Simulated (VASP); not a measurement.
**Cs2HgSe2: NMR shieldings**

Aim: NMR shielding tensors and field gradients of Cs2HgSe2. The cell has space group Pbam. The start is a cell from a database of measured crystal structures.

Program: VASP 6.6.1. Level of theory: PBEsol; plane waves and PAW (Hg, Cs_sv, Se), in the first sound run; inputs show where later runs differ. Results are calculated unless marked as measured.

### 1. Set-up

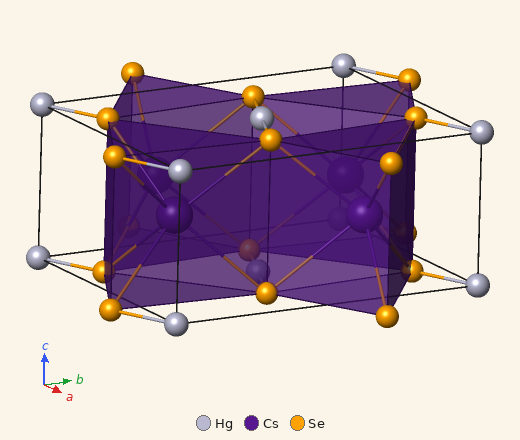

The cell as given, slightly off an axis (mercury light grey, caesium purple, selenium orange). Some periodic images of atoms are drawn too.

As a file:

```xyz
10
Lattice="8.1849 0.0000 0.0000 0.0000 10.3302 0.0000 0.0000 0.0000 4.7112" Properties=species:S:1:pos:R:3 pbc="T T T"
Hg    4.0925    5.1651    0.0000
Hg    0.0000    0.0000    0.0000
Cs    3.2103    8.6062    2.3556
Cs    4.9746    1.7240    2.3556
Cs    7.3027    6.8891    2.3556
Cs    0.8822    3.4411    2.3556
Se    1.8846    6.1408    0.0000
Se    6.3003    4.1894    0.0000
Se    5.9770    9.3545    0.0000
Se    2.2079    0.9757    0.0000
```

### 2. Relaxation

The atoms are relaxed first inside the given cell, which is kept (ISIF = 2), since local probes depend on the positions.

Contents of INCAR:

```
SYSTEM = Cs2HgSe2
PREC = Accurate
ENCUT = 400
EDIFF = 1E-06
NELM = 100
ISMEAR = 0
SIGMA = 0.05
LREAL = .FALSE.
ALGO = Normal
GGA = PS
NBANDS = 52
LWAVE = .FALSE.
LCHARG = .FALSE.
KPAR = 2
IBRION = 2
NSW = 60
ISIF = 2
EDIFFG = -0.01
```

Contents of POSCAR:

```
Cs2HgSe2
1.0
    8.1849000000      0.0000000000      0.0000000000
    0.0000000000     10.3302000000      0.0000000000
    0.0000000000      0.0000000000      4.7112000000
Hg Cs Se
2 4 4
Direct
    0.5000000000      0.5000000000      0.0000000000
    0.0000000000      0.0000000000      0.0000000000
    0.3922200000      0.8331100000      0.5000000000
    0.6077800000      0.1668900000      0.5000000000
    0.8922200000      0.6668900000      0.5000000000
    0.1077800000      0.3331100000      0.5000000000
    0.2302500000      0.5944500000      0.0000000000
    0.7697500000      0.4055500000      0.0000000000
    0.7302500000      0.9055500000      0.0000000000
    0.2697500000      0.0944500000      0.0000000000
```

Contents of KPOINTS:

```
Automatic mesh
0
Gamma
3 2 5
0 0 0
```

PAW data sets: Hg, Cs_sv and Se (PBE family, release 64).

The run is started by

```console
$ mpirun -np 4 vasp_std
```

Log:

```text
[banner, memory and clock lines left out]
running    4 mpi-ranks, on    1 nodes
 distrk:  each k-point on    2 cores,    2 groups
 distr:  one band on    1 cores,    2 groups

 POSCAR found type information on POSCAR HgCsSe
 POSCAR found :  3 types and      10 ions
|                                                                             |
|               ----> ADVICE to this user running VASP <----                  |
|                                                                             |
|     You enforced a specific xc type in the INCAR file but a different       |
|     [... a line on the potential file left out ...]
|     I HOPE YOU KNOW WHAT YOU ARE DOING!                                     |
|                                                                             |

 LDA part: xc-table for (Slater+PW92), standard interpolation
 POSCAR, INCAR and KPOINTS ok, starting setup
 FFT: planning ... GRIDC
 FFT: planning ... GRID_SOFT
 FFT: planning ... GRID
 WAVECAR not read
 entering main loop
       N       E                     dE             d eps       ncg     rms          rms(c)
DAV:   1     0.535488813900E+03    0.53549E+03   -0.30296E+04  1248   0.111E+03
DAV:   2     0.172972233991E+02   -0.51819E+03   -0.50249E+03  1560   0.247E+02
DAV:   3    -0.316633834647E+02   -0.48961E+02   -0.48791E+02  1436   0.806E+01
DAV:   4    -0.324049239652E+02   -0.74154E+00   -0.74037E+00  1480   0.109E+01
DAV:   5    -0.324148945497E+02   -0.99706E-02   -0.99646E-02  1436   0.119E+00    0.113E+01
DAV:   6    -0.291636509692E+02    0.32512E+01   -0.73157E+00  1616   0.143E+01    0.831E+00
DAV:   7    -0.289644087200E+02    0.19924E+00   -0.20861E+00  1360   0.414E+00    0.431E+00
DAV:   8    -0.289296042718E+02    0.34804E-01   -0.20876E-01  1448   0.240E+00    0.689E-01
DAV:   9    -0.289234359520E+02    0.61683E-02   -0.43727E-02  1400   0.126E+00    0.281E-01
DAV:  10    -0.289257767812E+02   -0.23408E-02   -0.64723E-03  1368   0.295E-01    0.202E-01
DAV:  11    -0.289266186565E+02   -0.84188E-03   -0.98438E-04  1424   0.129E-01    0.942E-02
DAV:  12    -0.289271029084E+02   -0.48425E-03   -0.79519E-04  1336   0.104E-01    0.292E-02
DAV:  13    -0.289271101697E+02   -0.72613E-05   -0.21561E-05  1492   0.149E-02    0.128E-02
DAV:  14    -0.289271200916E+02   -0.99220E-05   -0.12477E-05  1248   0.138E-02    0.266E-03
DAV:  15    -0.289271210586E+02   -0.96693E-06   -0.28237E-06  1132   0.548E-03
   1 F= -.28927121E+02 E0= -.28927121E+02  d E =-.289271E+02
 curvature:   0.00 expect dE= 0.000E+00 dE for cont linesearch  0.000E+00
 trial: gam= 0.00000 g(F)=  0.129E-01 g(S)=  0.000E+00 ort = 0.000E+00 (trialstep = 0.100E+01)
 search vector abs. value=  0.129E-01
 bond charge predicted
       N       E                     dE             d eps       ncg     rms          rms(c)
DAV:   1    -0.289336127994E+02   -0.64927E-02   -0.53370E-01  1260   0.188E+00    0.436E-01
DAV:   2    -0.289362495587E+02   -0.26368E-02   -0.30039E-02  1420   0.422E-01    0.234E-01
DAV:   3    -0.289360543841E+02    0.19517E-03   -0.43582E-04  1408   0.717E-02    0.128E-01
DAV:   4    -0.289360265655E+02    0.27819E-04   -0.29725E-04  1416   0.504E-02    0.253E-02
DAV:   5    -0.289360265027E+02    0.62770E-07   -0.35270E-05  1340   0.177E-02    0.145E-02
DAV:   6    -0.289360259128E+02    0.58994E-06   -0.83021E-07   912   0.355E-03
   2 F= -.28936026E+02 E0= -.28936026E+02  d E =-.890485E-02
[...]
3 F= -.28937707E+02 E0= -.28937707E+02  d E =-.105858E-01
[...]
4 F= -.28937706E+02 E0= -.28937706E+02  d E =-.105848E-01
[...]
5 F= -.28937761E+02 E0= -.28937761E+02  d E =-.551020E-04
 ZBRENT: can't locate minimum, use default step
 trial-energy change:   -0.000055  1 .order   -0.000055   -0.000059   -0.000052
 step:   4.5229(harm=  9.1995)  dis= 0.00256  next Energy=   -28.937945 (dE=-0.240E-03)
 bond charge predicted
       N       E                     dE             d eps       ncg     rms          rms(c)
DAV:   1    -0.289377665920E+02   -0.51779E-05   -0.42266E-02  1256   0.620E-01    0.394E-02
DAV:   2    -0.289378862429E+02   -0.11965E-03   -0.13257E-03  1332   0.110E-01    0.162E-02
DAV:   3    -0.289378821147E+02    0.41282E-05   -0.15305E-05  1416   0.133E-02    0.122E-02
DAV:   4    -0.289378797363E+02    0.23784E-05   -0.96075E-06  1364   0.102E-02    0.469E-03
DAV:   5    -0.289378798776E+02   -0.14135E-06   -0.15483E-06   924   0.391E-03
   6 F= -.28937880E+02 E0= -.28937880E+02  d E =-.174029E-03
 curvature:  -3.03 expect dE=-0.485E-04 dE for cont linesearch -0.393E-04
 trial: gam=-0.21008 g(F)=  0.160E-04 g(S)=  0.000E+00 ort = 0.259E-04 (trialstep = 0.181E+01)
 search vector abs. value=  0.742E-05
 reached required accuracy - stopping structural energy minimisation
```

The job ended after 95 s (4 MPI ranks of Intel Xeon Platinum 8488C (Sapphire Rapids), shared host; peak memory 1.2 GiB; 6.2 min of CPU time).

Lines that name or quote the potential files are left out of all logs, and their timing lines are given in words.

Parts of OUTCAR (step 2):

```text
ion  position               nearest neighbor table
   1  0.500  0.500  0.000-   7 2.41   8 2.41
   2  0.000  0.000  0.000-   9 2.41  10 2.41
   3  0.392  0.833  0.500-
   4  0.608  0.167  0.500-
   5  0.892  0.667  0.500-
   6  0.108  0.333  0.500-
   7  0.230  0.594  0.000-   1 2.41
   8  0.770  0.406  0.000-   1 2.41
   9  0.730  0.906  0.000-   2 2.41
  10  0.270  0.094  0.000-   2 2.41

  LATTYP: Found a simple orthorhombic cell.
 ALAT       =     4.7112000000
 B/A-ratio  =     1.7373280693
 C/A-ratio  =     2.1926897606

 Subroutine GETGRP returns: Found  8 space group operations
 (whereof  4 operations were pure point group operations)

The static configuration has the point symmetry C_2h.
 The point group associated with its full space group is D_2h.

 Found     12 irreducible k-points:

   k-points           NKPTS =     12   k-points in BZ     NKDIM =     12   number of bands    NBANDS=     52

   dimension x,y,z NGX =    54 NGY =   70 NGZ =   32
   dimension x,y,z NGXF=   108 NGYF=  140 NGZF=   64

   ENCUT  =  400.0 eV  29.40 Ry    5.42 a.u.  13.35 16.85  7.68*2*pi/ulx,y,z

   NELECT =      84.0000    total number of electrons

 k-points in reciprocal lattice and weights: Automatic mesh
   0.00000000  0.00000000  0.00000000       0.033
   0.33333333  0.00000000  0.00000000       0.067
   0.00000000  0.50000000  0.00000000       0.033
   0.33333333  0.50000000  0.00000000       0.067
   0.00000000  0.00000000  0.20000000       0.067
   0.33333333  0.00000000  0.20000000       0.133
   0.00000000  0.50000000  0.20000000       0.067
   0.33333333  0.50000000  0.20000000       0.133
   0.00000000  0.00000000  0.40000000       0.067
   0.33333333  0.00000000  0.40000000       0.133
   0.00000000  0.50000000  0.40000000       0.067
   0.33333333  0.50000000  0.40000000       0.133

 average (electrostatic) potential at core
       1 -42.3061       2 -42.3061       3 -49.8024       4 -49.8024       5 -49.8024
       6 -49.8024       7 -56.0296       8 -56.0296       9 -56.0296      10 -56.0296

 E-fermi :   0.7504

 k-point     1 :       0.0000    0.0000    0.0000
  band No.  band energies     occupation
    ...
     38       0.0964      2.00000
     39       0.1802      2.00000
     40       0.2911      2.00000
     41       0.4192      2.00000
     42       0.4611      2.00000
     43       2.3395      0.00000
     44       3.2673      0.00000
     45       3.4601      0.00000
     46       4.0984      0.00000
     47       4.1527      0.00000
    ...

 k-point     2 :       0.3333    0.0000    0.0000
  band No.  band energies     occupation
    ...
     38       0.0187      2.00000
     39       0.3520      2.00000
     40       0.3671      2.00000
     41       0.4588      2.00000
     42       0.4923      2.00000
     43       2.9324      0.00000
     44       2.9431      0.00000
     45       3.5196      0.00000
     46       3.9175      0.00000
     47       4.3514      0.00000
    ...

 k-point     3 :       0.0000    0.5000    0.0000
  band No.  band energies     occupation
    ...
     38      -0.0460      2.00000
     39      -0.0254      2.00000
     40      -0.0254      2.00000
     41       0.4510      2.00000
     42       0.4510      2.00000
     43       2.8351      0.00000
     44       2.8351      0.00000
     45       3.8645      0.00000
     46       3.8645      0.00000
     47       4.5887      0.00000
    ...

  Total        0.0881599     -0.1102590      0.0882921      0.0000000      0.0000000      0.0000000
  in kB        0.3545914     -0.4434770      0.3551229      0.0000000      0.0000000      0.0000000
  external PRESSURE =       0.0887458 kB  Pullay stress =       0.0000000 kB

  energy-cutoff  :      400.00
  volume of cell :      398.34
      direct lattice vectors                 reciprocal lattice vectors
     8.184900000  0.000000000  0.000000000     0.122176203  0.000000000  0.000000000
     0.000000000 10.330200000  0.000000000     0.000000000  0.096803547  0.000000000
     0.000000000  0.000000000  4.711200000     0.000000000  0.000000000  0.212260146

 POSITION                                       TOTAL-FORCE (eV/Angst)
 -----------------------------------------------------------------------------------
      4.09245      5.16510      0.00000         0.000000      0.000000      0.000000
      0.00000      0.00000      0.00000         0.000000      0.000000      0.000000
      3.21030      8.60998      2.35560        -0.003527      0.004694     -0.000000
      4.97460      1.72022      2.35560         0.003527     -0.004694      0.000000
      7.30275      6.88532      2.35560        -0.003527     -0.004694     -0.000000
      0.88215      3.44488      2.35560         0.003527      0.004694      0.000000
      1.86435      6.14564      4.71120        -0.005082     -0.004762      0.000000
      6.32055      4.18456      0.00000         0.005082      0.004762      0.000000
      5.95680      9.34966      4.71120        -0.005082      0.004762      0.000000
      2.22810      0.98054      0.00000         0.005082     -0.004762      0.000000
 -----------------------------------------------------------------------------------
    total drift:                                0.000000     -0.000000     -0.000000

  FREE ENERGIE OF THE ION-ELECTRON SYSTEM (eV)
  ---------------------------------------------------
  free  energy   TOTEN  =       -28.9378798776 eV

  energy  without entropy=      -28.9378798776  energy(sigma->0) =      -28.93787988

 reached required accuracy - stopping structural energy minimisation

[... 3 further parts left out ...]
```

The PAW data sets were made with PBE, which is usual practice but a small mismatch for other functionals. The run keeps the 8 symmetry operations of its start, so it cannot find a distortion of lower symmetry.

The steps of the relaxation:

```
step  energy less that of the first step (eV)  largest force (eV/Å)
   1                                   0.0000                0.2578
   2                                  -0.0089                0.1007
   3                                  -0.0106                0.0120
   4                                  -0.0106                0.0121
   5                                  -0.0106                0.0105
   6                                  -0.0108                0.0070
```

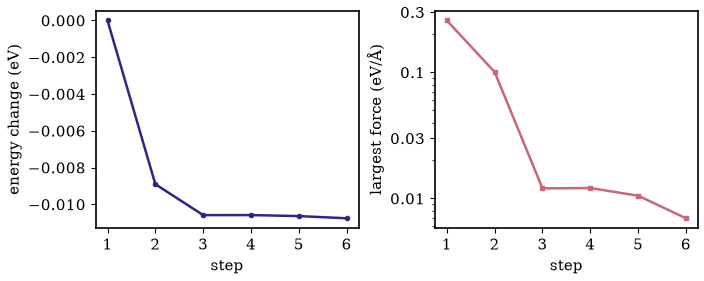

Energy and largest force along the relaxation.

The atoms that moved most (Å):

```
atom      dx      dy     dz  length
Se10   0.020   0.005  0.000   0.021
 Se7  -0.020   0.005  0.000   0.021
 Se8   0.020  -0.005  0.000   0.021
 Se9  -0.020  -0.005  0.000   0.021
```

The relaxed structure:

```xyz
10
Lattice="8.1849 0.0000 0.0000 0.0000 10.3302 0.0000 0.0000 0.0000 4.7112" Properties=species:S:1:pos:R:3 pbc="T T T"
Hg    4.0925    5.1651    0.0000
Hg    0.0000    0.0000    0.0000
Cs    3.2103    8.6100    2.3556
Cs    4.9746    1.7202    2.3556
Cs    7.3028    6.8853    2.3556
Cs    0.8821    3.4449    2.3556
Se    1.8643    6.1456    0.0000
Se    6.3206    4.1846    0.0000
Se    5.9568    9.3497    0.0000
Se    2.2281    0.9805    0.0000
```

Numbers from this step:

| Quantity | Value |
| --- | --- |
| free energy (TOTEN) | -28.94 eV |
| Fermi energy | 0.7504 eV |
| pressure | 0.008875 GPa |

At PBEsol, with these data sets, the largest force is down to 0.0070 eV/Å.

### 3. Ground state

This step: PBE; plane waves and PAW (Hg, Cs_sv, Se) (VASP 6.6.1).

Linear response needs an insulator, so the gap is checked first.

Contents of INCAR:

```
SYSTEM = Cs2HgSe2
PREC = Accurate
ENCUT = 400
EDIFF = 1E-07
NELM = 100
ISMEAR = 0
SIGMA = 0.01
LREAL = .FALSE.
ALGO = Normal
GGA = PE
NBANDS = 52
LORBIT = 11
LWAVE = .FALSE.
LCHARG = .FALSE.
KPAR = 4
```

Contents of POSCAR:

```
Cs2HgSe2
1.0
    8.1849000000      0.0000000000      0.0000000000
    0.0000000000     10.3302000000      0.0000000000
    0.0000000000      0.0000000000      4.7112000000
Hg Cs Se
2 4 4
Direct
    0.5000000000      0.5000000000      0.0000000000
    0.0000000000      0.0000000000      0.0000000000
    0.3922223141      0.8334766617      0.5000000000
    0.6077776859      0.1665233383      0.5000000000
    0.8922223141      0.6665233383      0.5000000000
    0.1077776859      0.3334766617      0.5000000000
    0.2277788365      0.5949200905      0.0000000000
    0.7722211635      0.4050799095      0.0000000000
    0.7277788365      0.9050799095      0.0000000000
    0.2722211635      0.0949200905      0.0000000000
```

Contents of KPOINTS:

```
Automatic mesh
0
Gamma
3 3 5
0 0 0
```

The run is started by

```console
$ mpirun -np 4 vasp_std
```

Log:

```text
[banner, memory and clock lines left out]
running    4 mpi-ranks, on    1 nodes
 distrk:  each k-point on    1 cores,    4 groups
 distr:  one band on    1 cores,    1 groups

 POSCAR found type information on POSCAR HgCsSe
 POSCAR found :  3 types and      10 ions
 LDA part: xc-table for (Slater+PW92), standard interpolation
 POSCAR, INCAR and KPOINTS ok, starting setup
 FFT: planning ... GRIDC
 FFT: planning ... GRID_SOFT
 FFT: planning ... GRID
 WAVECAR not read
 entering main loop
       N       E                     dE             d eps       ncg     rms          rms(c)
DAV:   1     0.539708423062E+03    0.53971E+03   -0.30356E+04  1248   0.111E+03
DAV:   2     0.197242101037E+02   -0.51998E+03   -0.50363E+03  1536   0.249E+02
DAV:   3    -0.293026318867E+02   -0.49027E+02   -0.48836E+02  1400   0.808E+01
DAV:   4    -0.300656369199E+02   -0.76301E+00   -0.76139E+00  1496   0.111E+01
DAV:   5    -0.300760030740E+02   -0.10366E-01   -0.10358E-01  1436   0.121E+00    0.110E+01
DAV:   6    -0.267133536455E+02    0.33626E+01   -0.72482E+00  1628   0.140E+01    0.813E+00
DAV:   7    -0.265089845220E+02    0.20437E+00   -0.22208E+00  1384   0.422E+00    0.427E+00
DAV:   8    -0.264870850953E+02    0.21899E-01   -0.22040E-01  1424   0.247E+00    0.726E-01
DAV:   9    -0.264814684377E+02    0.56167E-02   -0.51121E-02  1408   0.134E+00    0.309E-01
DAV:  10    -0.264843827994E+02   -0.29144E-02   -0.74962E-03  1368   0.337E-01    0.213E-01
DAV:  11    -0.264854145620E+02   -0.10318E-02   -0.12304E-03  1480   0.137E-01    0.105E-01
DAV:  12    -0.264859932295E+02   -0.57867E-03   -0.10419E-03  1344   0.125E-01    0.374E-02
DAV:  13    -0.264859939630E+02   -0.73358E-06   -0.28508E-05  1512   0.208E-02    0.137E-02
DAV:  14    -0.264860035780E+02   -0.96149E-05   -0.14315E-05  1360   0.151E-02    0.293E-03
DAV:  15    -0.264860045181E+02   -0.94010E-06   -0.24686E-06  1560   0.513E-03    0.228E-03
DAV:  16    -0.264860047148E+02   -0.19668E-06   -0.17606E-07   984   0.178E-03    0.989E-04
DAV:  17    -0.264860047559E+02   -0.41121E-07   -0.41723E-08   936   0.742E-04
   1 F= -.26486005E+02 E0= -.26486005E+02  d E =-.605824E-13
```

Run time: 41 s. Hardware: 4 MPI ranks; peak memory 1.7 GiB; 2.7 min of CPU time.

From OUTCAR (step 3):

```text
 Found     12 irreducible k-points:

   NELECT =      84.0000    total number of electrons

 E-fermi :   0.6691

 k-point     1 :       0.0000    0.0000    0.0000
  band No.  band energies     occupation
    ...
     38       0.2302      2.00000
     39       0.3109      2.00000
     40       0.4247      2.00000
     41       0.5505      2.00000
     42       0.5911      2.00000
     43       2.5524      0.00000
     44       3.4708      0.00000
     45       3.6328      0.00000
     46       4.3260      0.00000
     47       4.3337      0.00000
    ...

 k-point     2 :       0.3333    0.0000    0.0000
  band No.  band energies     occupation
    ...
     38       0.1532      2.00000
     39       0.4852      2.00000
     40       0.5010      2.00000
     41       0.5895      2.00000
     42       0.6221      2.00000
     43       3.1167      0.00000
     44       3.1412      0.00000
     45       3.7190      0.00000
     46       4.1099      0.00000
     47       4.5818      0.00000
    ...

  Total        5.1673224      3.4157229      3.1493019     -0.0000000      0.0000000      0.0000000
  in kB       20.7836820     13.7385080     12.6669258     -0.0000000      0.0000000      0.0000000
  external PRESSURE =      15.7297052 kB  Pullay stress =       0.0000000 kB

 POSITION                                       TOTAL-FORCE (eV/Angst)
 -----------------------------------------------------------------------------------
      4.09245      5.16510      0.00000         0.000000      0.000000      0.000000
      0.00000      0.00000      0.00000         0.000000      0.000000      0.000000
      3.21030      8.60998      2.35560        -0.018997     -0.025208      0.000000
      4.97460      1.72022      2.35560         0.018997      0.025208     -0.000000
      7.30275      6.88532      2.35560        -0.018997      0.025208      0.000000
      0.88215      3.44488      2.35560         0.018997     -0.025208     -0.000000
      1.86435      6.14564      0.00000        -0.210873      0.102633      0.000000
      6.32055      4.18456      0.00000         0.210873     -0.102633     -0.000000
      5.95680      9.34966      0.00000        -0.210873     -0.102633      0.000000
      2.22810      0.98054      0.00000         0.210873      0.102633     -0.000000
 -----------------------------------------------------------------------------------
    total drift:                                0.000000      0.000000      0.000000

  FREE ENERGIE OF THE ION-ELECTRON SYSTEM (eV)
  ---------------------------------------------------
  free  energy   TOTEN  =       -26.4860047559 eV

  energy  without entropy=      -26.4860047559  energy(sigma->0) =      -26.48600476

 total charge
# of ion       s       p       d       tot
------------------------------------------
    1        0.861   0.377   9.316  10.554
    2        0.861   0.377   9.316  10.554
    3        1.846   4.700   0.039   6.586
    4        1.846   4.700   0.039   6.586
    5        1.846   4.700   0.039   6.586
    6        1.846   4.700   0.039   6.586
    7        1.451   2.367   0.017   3.836
    8        1.451   2.367   0.017   3.836
    9        1.451   2.367   0.017   3.836
   10        1.451   2.367   0.017   3.836
--------------------------------------------------
tot         14.911  29.024  18.859  62.793

[... 7 parts as in an earlier step ...]

[... 7 further parts left out ...]
```

The gap is read on the k-mesh alone, so it is an upper bound where the band edges lie off the mesh.

Numbers from this step:

| Quantity | Value |
| --- | --- |
| free energy (TOTEN) | -26.49 eV |
| Fermi energy | 0.6691 eV |
| pressure | 1.573 GPa |
| gap on the k-mesh | 1.930 eV |
| least direct gap on the k-mesh | 1.961 eV |

The cell has a gap of 1.93 eV on this mesh. Spin-orbit coupling is left out, which can shift or reorder these edges. Forces of up to 0.23 eV/Å remain in these settings.

(Continued in part 2 of 5.)

[Lines on the potential files, build, host, timing and source positions are cut from VASP's logs without a mark.]

[Logs are printed without paths, hosts, clocks, repeated set-up lines and the standing remarks that a program may print on its own settings, such as how far it seeks lower states.]

[Hosts, paths, dates, database ids (printed as entryN), source tags and the programs' standing remarks are cut or masked in the printed files.]
